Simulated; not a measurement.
# Single-point calculation, with input and output: HfSb2

System: HfSb2 (Pm, 12 atoms in the cell).
Method: DFT PBEsol, scalar-relativistic, plane waves, PAW, no spin polarisation.

The structure derives from a Materials Project entry. It belongs to a series of runs on one base structure; here: the crystal above the cut slid by 0.4 of the vector 1 a1 + 0 a2 (4.083 Å). Figures and captions count atoms from 1; the log counts them from 0 in places.

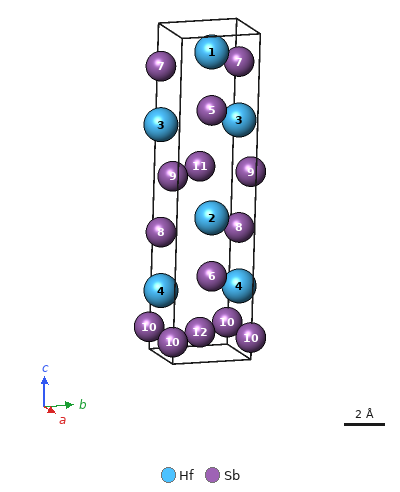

Fig. 1: The structure (spheres-only view of the cell of the calculation, seen slightly off an axis; atoms are numbered from 1 in the order of the input). An atom can appear more than once, as a periodic image.

Input
```yaml
crystal:
  lattice:
    - [-4.082685285, 0.0, 0.0]
    - [0.0, -4.082685285, 0.0]
    - [-1.633074114, 0.0, 16.93444882]
  atoms:
    - { symbol: Hf, position: [-0.3735201242, 0.5, 0.9338003106] }
    - { symbol: Hf, position: [-0.1735201242, 0.5, 0.4338003106] }
    - { symbol: Hf, position: [0.2205601242, 0.0, 0.6985996894] }
    - { symbol: Hf, position: [0.4205601242, 0.0, 0.1985996894] }
    - { symbol: Sb, position: [-0.3030511692, 0.5, 0.7576279231] }
    - { symbol: Sb, position: [-0.1030511692, 0.5, 0.2576279231] }
    - { symbol: Sb, position: [0.1500911692, 1.0, 0.8747720769] }
    - { symbol: Sb, position: [0.3500911692, 1.0, 0.3747720769] }
    - { symbol: Sb, position: [0.77352, 1.0, 0.5662] }
    - { symbol: Sb, position: [0.97352, 1.0, 0.0662] }
    - { symbol: Sb, position: [0.27352, 0.5, 0.5662] }
    - { symbol: Sb, position: [0.47352, 0.5, 0.0662] }
basis:
  ecutwfc: 420
kpoints:
  mp_grid: { grid: [11, 11, 3] }
hamiltonian:
  xc: pbesol
scf:
  occupations: { method: gaussian, width: 0.15 }
output:
  forces: true
  stress: true
  eigenvalues: true
```

Run as:
```bash
dft run input.yaml --threads 2 --pin off --max-ram 5120MiB --backend cpu --events-out ev --progress --plain --runs-dir out
```

The program's output
```
Engine: dft, x86_64-unknown-linux-gnu
Pseudopotentials: kind: paw
Pseudopotential: Hf, paw, valence charge 26, recommended cutoff 420 eV (normal), Hf.paw
Pseudopotential: Sb, paw, valence charge 15, recommended cutoff 420 eV (normal), Sb.paw
Functional definition: PBEsol
  exchange = pbesol_x
  correlation = pbesol_c
Crystal: 12 atoms, lattice volume = 282.269 Å³
Basis set: ecut = 420 eV, 5527 PW (Γ), exchange–correlation on 60×60×240 points (8 copies of the dense FFT grid, shifted against one another)
Bands: 135, of which v1, the nominal top of the filled ones, is band 112 counted from 1 (111 counted from 0)
Symmetry: 2 space group operations
Space group: Pm (ITA 6), of the structure as read, at distance tolerance 6.6e-5 Å
k-points: 102 of 363 (time reversal used)
Non-local potential: Hf, projectors of the file, l = 0: 3, l = 1: 2, l = 2: 2, l = 3: 3
Non-local potential: Sb, projectors of the file, l = 0: 2, l = 1: 2, l = 2: 2, l = 3: 2
PAW form: soft (Blöchl's): semilocal exchange-correlation on the pseudo side does not see the compensation charge
PAW frozen core: Hf, regenerated for the run's functional, and the local potential with it (the file was generated under x = pbe(κ = 0.804, μ = 0.2195149727645171), c = pbe(β = 0.06672455060314922))
PAW frozen core: Sb, regenerated for the run's functional, and the local potential with it (the file was generated under x = pbe(κ = 0.804, μ = 0.2195149727645171), c = pbe(β = 0.06672455060314922))
PAW one-centre angular grid: Hf, 590 points (default); XC on 64 Gauss nodes
PAW one-centre angular grid: Sb, 590 points (default); XC on 64 Gauss nodes
Initial density: superposition of atomic densities (neutral atoms: chi_scale 0, normalization atom), corrected by the library's trained network
Initial wavefunctions: pseudopotential atomic-orbital guess
Functional: x = pbesol(κ = 0.804, μ = 0.12345679012345678), c = pbesol(β = 0.046)
SCF iter   1: F=—  HF=-113658.398721 eV  |F-HF|=—  |Δ(HF+E_count)|=         —  Δρ=4.87e-3  dr2=4.65e-1  ethr=1.77e-3  ⟨swp⟩=5.9  Hψ=48270  notcnv=0
preconditioner: auto → Kerker (q_TF=auto, 2.625 Å⁻¹)  [metal: Δε(μ)=0.003 eV  Ē_g=21.295 eV  σ=0.150 eV  W_gap=0.01  n_scr=92 (ndim 8)  ℏωp=32.5 eV  f_vac=0.000  D(μ)=3.61/eV (n_scr^D=8)]
SCF iter   2: F=—  HF=-113658.381615 eV  |F-HF|=—  |Δ(HF+E_count)|=   1.71e-2  Δρ=2.74e-3  dr2=2.04e-1  ethr=2.07e-4  ⟨swp⟩=1.0  Hψ=15912  notcnv=0
SCF iter   3: F=—  HF=-113658.372319 eV  |F-HF|=—  |Δ(HF+E_count)|=   9.30e-3  Δρ=8.35e-4  dr2=2.84e-2  ethr=9.09e-5  ⟨swp⟩=2.0  Hψ=15542  notcnv=0
SCF iter   4: F=—  HF=-113658.368767 eV  |F-HF|=—  |Δ(HF+E_count)|=   3.55e-3  Δρ=6.26e-4  dr2=6.42e-3  ethr=1.27e-5  ⟨swp⟩=2.0  Hψ=23740  notcnv=0
SCF iter   5: F=—  HF=-113658.367846 eV  |F-HF|=—  |Δ(HF+E_count)|=   9.20e-4  Δρ=2.38e-4  dr2=6.82e-4  ethr=2.87e-6  ⟨swp⟩=2.0  Hψ=22682  notcnv=0
SCF iter   6: F=—  HF=-113658.367835 eV  |F-HF|=—  |Δ(HF+E_count)|=   1.10e-5  Δρ=1.05e-4  dr2=1.14e-4  ethr=3.04e-7  ⟨swp⟩=2.0  Hψ=23532  notcnv=0
SCF iter   7: F=—  HF=-113658.367831 eV  |F-HF|=—  |Δ(HF+E_count)|=   3.98e-6  Δρ=6.66e-5  dr2=4.38e-5  ethr=5.09e-8  ⟨swp⟩=2.0  Hψ=23786  notcnv=0
SCF iter   8: F=—  HF=-113658.368001 eV  |F-HF|=—  |Δ(HF+E_count)|=   1.70e-4  Δρ=2.35e-5  dr2=6.24e-6  ethr=1.95e-8  ⟨swp⟩=2.0  Hψ=24616  notcnv=0
SCF iter   9: F=—  HF=-113658.368000 eV  |F-HF|=—  |Δ(HF+E_count)|=   5.37e-7  Δρ=1.05e-5  dr2=2.57e-6  ethr=2.79e-9  ⟨swp⟩=2.0  Hψ=22972  notcnv=0
SCF iter  10: F=—  HF=-113658.368000 eV  |F-HF|=—  |Δ(HF+E_count)|=   1.54e-7  Δρ=3.29e-6  dr2=3.61e-7  ethr=1.15e-9  ⟨swp⟩=2.0  Hψ=23223  notcnv=0
SCF iter  11: F=—  HF=-113658.368000 eV  |F-HF|=—  |Δ(HF+E_count)|=   7.97e-9  Δρ=2.23e-6  dr2=1.21e-7  ethr=4.46e-11  ⟨swp⟩=9.0  Hψ=59242  notcnv=0
SCF iter  12: F=-113658.368000 eV  HF=-113658.368000 eV  |F-HF|=6.33e-8  |Δ(HF+E_count)|=   8.75e-9  Δρ=1.98e-6  dr2=2.17e-8  ethr=4.46e-11  ⟨swp⟩=4.0  Hψ=39342  notcnv=0
SCF 1 converged in 12 iterations: F = -113658.368000 eV  dr2 = 2.17e-8
  greatest PAW one-centre occupation: 0.998 electrons in one spin orbital (limit 2), on the Hf atom at site 0 (counted from 0), in its partial waves of l = 3
```

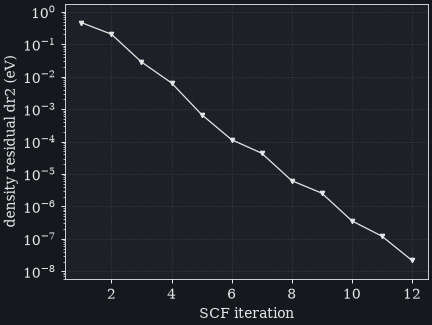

Fig. 2: Convergence of the self-consistent field: density residual dr2 against the SCF iteration. The residual falls at every step.

```
SCF converged after 12 iterations
Free energy (F): -113658.368000 eV
Harris-Foulkes:  -113658.368000 eV  (|F-HF|=6.33e-8)
Internal energy: -113658.324668 eV  (E = F + TS)
E sigma→0 (E₀):  -113658.346334 eV
Entropy (-TS):   -0.043332 eV (-3.611 meV/atom)
Fermi energy:    15.325518 eV
--- Per-component energies (eV) ---
  E_band       = -1100.987694
  E_kinetic    = 3375.046145
  E_local      = -34483.853145  (includes V_loc(G=0)·N_el)
  E_nonlocal   = -2033.642049
  E_hartree    = 16085.433698
  E_xc         = -2298.948104
  E_vxc        = -1848.636920  (∫ρ·V_xc dr)
  E_paw        = -63231.834327  (= ΣΔE_a)
  E_vpaw       = 1719.238864  (= ΣTr[D̂ρ^β])
  E_aug_tail   = -0.000020  (compensation charges beyond the density's cutoff)
  E_ewald      = -31078.186086
  E_core_change = 7.659222  (= ΣΔE_core)
  E_smearing   = -0.043332  (= −TS)
  E_closure    = -0.000000  (closes the sum)
  Σ components = -113658.368000   (vs F -113658.368000, Δ=0.00e0)
--- Forces (eV/Å), atoms counted from 1 ---
  atom   1  Hf    -2.67353714     0.00000000    -9.57306977
  atom   2  Hf    -0.00167479    -0.00000000     0.04010008
  atom   3  Hf    -0.04881170     0.00000000    -0.18377919
  atom   4  Hf     0.26149156    -0.00000000     0.40759861
  atom   5  Sb     0.10730608     0.00000000    -0.24454386
  atom   6  Sb    -0.00105598    -0.00000000     0.05850789
  atom   7  Sb    -0.20214041     0.00000000    -0.17108621
  atom   8  Sb    -0.01669040     0.00000000    -0.07281825
  atom   9  Sb    -0.01728199    -0.00000000     0.01320907
  atom  10  Sb     0.86838336     0.00000000    -0.27930443
  atom  11  Sb     0.02690041    -0.00000000     0.01473016
  atom  12  Sb     1.69709703    -0.00000000     9.99047304
  max |Σ_I F_I| component: 1.71e-5 eV/Å
--- Stress (GPa, compression-positive) ---
        0.556724      -0.000000       3.818316
       -0.000000      -0.477454      -0.000000
        3.818316      -0.000000      13.979469
  P = ⅓ Tr σ = 4.6862 GPa (46.862 kbar)
--- Band table (eV; the first three rows and the last of 102) ---
  k-point 0: bands = ["-47.2306", "-47.2305", "-47.2255", "-47.2097", "-16.5247", "-15.9008", "-15.8993", "-15.8970", "-15.8966", "-15.8920", "-15.8898", "-15.8898", "-15.8801", "-15.8737", "-15.8678", "-15.8377", "-14.3457", "-14.2869", "-14.1895", "-14.1290", "-14.0556", "-14.0551", "-14.0014", "-13.9821", "-13.9687", "-13.9575", "-13.9574", "-13.9501", "-13.9323", "-13.9161", "-13.8622", "-13.8621", "-13.8437", "-13.7941", "-13.7862", "-13.7837", "-13.2250", "-13.2136", "-13.2089", "-13.2009", "-13.1970", "-13.1201", "-13.0995", "-13.0974", "-13.0974", "-13.0955", "-13.0946", "-13.0901", "-13.0850", "-13.0839", "-13.0809", "-13.0803", "-13.0738", "-13.0733", "-13.0677", "-13.0670", "1.8968", "1.9832", "2.7602", "2.7602", "2.7622", "2.7630", "2.7632", "2.7648", "2.7785", "2.7817", "2.7831", "2.7847", "2.7852", "2.7858", "2.7863", "2.7877", "2.7880", "2.7883", "2.7921", "2.7998", "2.8025", "2.8069", "2.8076", "2.8104", "2.8108", "2.8211", "2.8215", "2.8276", "2.8453", "2.8465", "4.1711", "4.5820", "6.0978", "6.6942", "9.1071", "9.3256", "9.7468", "10.5302", "10.9113", "10.9385", "10.9822", "10.9822", "11.7715", "12.8758", "13.2351", "13.3982", "13.3991", "13.4638", "13.4725", "13.9380", "14.1059", "14.3686", "15.4511", "15.4651", "15.8300", "15.8392", "15.9072", "16.0261", "16.0276", "16.5497", "16.6190", "16.6324", "16.6417", "16.6486", "16.6657", "16.7123", "16.7366", "16.7720", "17.7436", "17.9401", "18.3722", "18.4935", "18.7805", "18.9003", "18.9436", "19.0037", "19.0436", "19.2597", "19.6985"]
  k-point 1: bands = ["-47.2306", "-47.2305", "-47.2255", "-47.2097", "-16.5247", "-15.9008", "-15.8993", "-15.8970", "-15.8966", "-15.8920", "-15.8898", "-15.8898", "-15.8801", "-15.8737", "-15.8678", "-15.8377", "-14.3457", "-14.2870", "-14.1895", "-14.1290", "-14.0556", "-14.0551", "-14.0014", "-13.9821", "-13.9687", "-13.9575", "-13.9574", "-13.9501", "-13.9323", "-13.9161", "-13.8622", "-13.8621", "-13.8437", "-13.7941", "-13.7862", "-13.7837", "-13.2250", "-13.2136", "-13.2089", "-13.2009", "-13.1970", "-13.1201", "-13.0995", "-13.0974", "-13.0974", "-13.0955", "-13.0946", "-13.0902", "-13.0850", "-13.0839", "-13.0809", "-13.0803", "-13.0738", "-13.0733", "-13.0677", "-13.0670", "1.9088", "1.9693", "2.7602", "2.7602", "2.7622", "2.7630", "2.7632", "2.7648", "2.7785", "2.7817", "2.7831", "2.7847", "2.7852", "2.7858", "2.7863", "2.7877", "2.7880", "2.7883", "2.7921", "2.7998", "2.8025", "2.8069", "2.8076", "2.8104", "2.8108", "2.8211", "2.8214", "2.8276", "2.8453", "2.8465", "4.2570", "4.4643", "6.2551", "6.5579", "9.0879", "9.3256", "9.9290", "10.3084", "10.9113", "10.9300", "10.9822", "10.9822", "12.0323", "12.5587", "13.2339", "13.3829", "13.4011", "13.4702", "13.4751", "13.9048", "14.3590", "14.5626", "15.2261", "15.4594", "15.7220", "15.8355", "15.9024", "16.0272", "16.0639", "16.3830", "16.6030", "16.6412", "16.6459", "16.6776", "16.6995", "16.7286", "16.7312", "16.7752", "17.6084", "18.2163", "18.4156", "18.5167", "18.7562", "18.8774", "18.9659", "18.9935", "19.0439", "19.3345", "19.8446"]
  k-point 2: bands = ["-47.2306", "-47.2304", "-47.2254", "-47.2097", "-16.5245", "-15.9043", "-15.8992", "-15.8980", "-15.8972", "-15.8924", "-15.8923", "-15.8901", "-15.8799", "-15.8735", "-15.8704", "-15.8378", "-14.3362", "-14.2774", "-14.1848", "-14.1243", "-14.0540", "-14.0535", "-13.9991", "-13.9778", "-13.9718", "-13.9557", "-13.9555", "-13.9519", "-13.9338", "-13.9200", "-13.8642", "-13.8641", "-13.8544", "-13.7974", "-13.7970", "-13.7861", "-13.2244", "-13.2134", "-13.2089", "-13.2011", "-13.1968", "-13.1190", "-13.1011", "-13.0996", "-13.0964", "-13.0945", "-13.0939", "-13.0863", "-13.0850", "-13.0838", "-13.0803", "-13.0800", "-13.0743", "-13.0733", "-13.0683", "-13.0679", "1.9708", "2.0575", "2.7597", "2.7605", "2.7624", "2.7628", "2.7633", "2.7650", "2.7787", "2.7815", "2.7829", "2.7847", "2.7849", "2.7859", "2.7861", "2.7875", "2.7881", "2.7885", "2.7924", "2.7995", "2.8026", "2.8062", "2.8086", "2.8106", "2.8107", "2.8212", "2.8229", "2.8274", "2.8456", "2.8462", "4.2436", "4.6454", "6.1548", "6.7208", "8.5907", "8.7350", "9.8082", "10.4048", "11.0041", "11.0660", "11.2615", "11.4277", "11.9054", "12.6066", "12.8983", "13.2307", "13.2744", "13.3960", "13.4539", "14.0337", "14.3914", "14.6315", "15.3130", "15.5191", "15.5672", "15.6098", "15.6126", "16.0219", "16.0653", "16.2188", "16.2967", "16.3579", "16.4693", "16.7865", "16.8144", "16.8539", "17.3026", "17.3541", "17.8285", "18.0129", "18.2329", "18.5972", "18.7996", "18.9076", "18.9792", "19.1457", "19.3194", "19.4880", "19.6868"]
  k-point 101: bands = ["-47.2297", "-47.2295", "-47.2246", "-47.2088", "-16.5220", "-15.9301", "-15.9239", "-15.9234", "-15.9195", "-15.9175", "-15.9171", "-15.9096", "-15.8969", "-15.8811", "-15.8754", "-15.8512", "-14.1871", "-14.1730", "-14.1304", "-14.1212", "-14.0750", "-14.0715", "-14.0533", "-14.0474", "-14.0153", "-14.0077", "-13.9648", "-13.9621", "-13.9413", "-13.9325", "-13.8634", "-13.8579", "-13.8552", "-13.8028", "-13.7966", "-13.7655", "-13.2220", "-13.2118", "-13.2046", "-13.2021", "-13.1881", "-13.1092", "-13.1042", "-13.1018", "-13.0977", "-13.0956", "-13.0907", "-13.0836", "-13.0810", "-13.0788", "-13.0741", "-13.0736", "-13.0728", "-13.0666", "-13.0653", "-13.0640", "2.7599", "2.7600", "2.7625", "2.7629", "2.7694", "2.7706", "2.7757", "2.7772", "2.7799", "2.7801", "2.7804", "2.7828", "2.7838", "2.7862", "2.7865", "2.7888", "2.7908", "2.7915", "2.8001", "2.8036", "2.8057", "2.8062", "2.8101", "2.8130", "2.8229", "2.8236", "2.8463", "2.8466", "5.1570", "5.3176", "5.3876", "5.5778", "6.3948", "6.4343", "6.4956", "6.6166", "8.3739", "8.5923", "8.7863", "8.9274", "10.8619", "10.8846", "10.9374", "10.9486", "11.7381", "11.9322", "11.9762", "12.1718", "12.8699", "12.9515", "13.5117", "13.6663", "13.7888", "13.8511", "13.9525", "14.3624", "15.6165", "16.1945", "16.8619", "16.9233", "17.1401", "17.2420", "17.6979", "17.7320", "17.7726", "17.8114", "17.8418", "18.0499", "18.1970", "18.2361", "18.7797", "18.8545", "19.4924", "19.7039", "19.7466", "19.9707", "20.4436", "21.0222", "21.0684"]
```

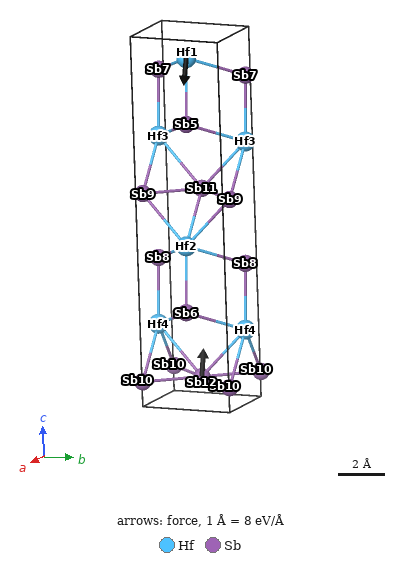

Fig. 3: Forces on the atoms as black arrows (ball-and-stick view of the cell of the calculation, seen slightly off an axis; atoms are numbered from 1 in the order of the input); the smallest are left out. The largest act on Sb12 (10.13 eV/Å); Hf1 (9.94 eV/Å). The geometry is not a stationary point of this energy.

Key numbers

```json
{"quantity": "outcome", "value": "converged"}
{"quantity": "space group (tolerance 0.01 Å)", "value": "Pm (6)"}
{"quantity": "electrons treated", "value": "224"}
{"quantity": "free energy", "value": "−113658.3680 eV"}
{"quantity": "Fermi energy", "value": "15.326 eV"}
{"quantity": "gap on the k-point mesh", "value": "none (metallic)"}
{"quantity": "pressure", "value": "4.69 GPa"}
{"quantity": "largest force (length of the vector)", "value": "10.134 eV/Å"}
{"quantity": "hardware", "value": "2 threads of AMD EPYC (Zen 3), 24 GiB of memory available, shared host"}
{"quantity": "wall time", "value": "3.6 min (CPU time 7.2 min)"}
{"quantity": "peak memory", "value": "2.7 GiB"}
```

Notes

Spin–orbit coupling is left out, which matters for Hf.
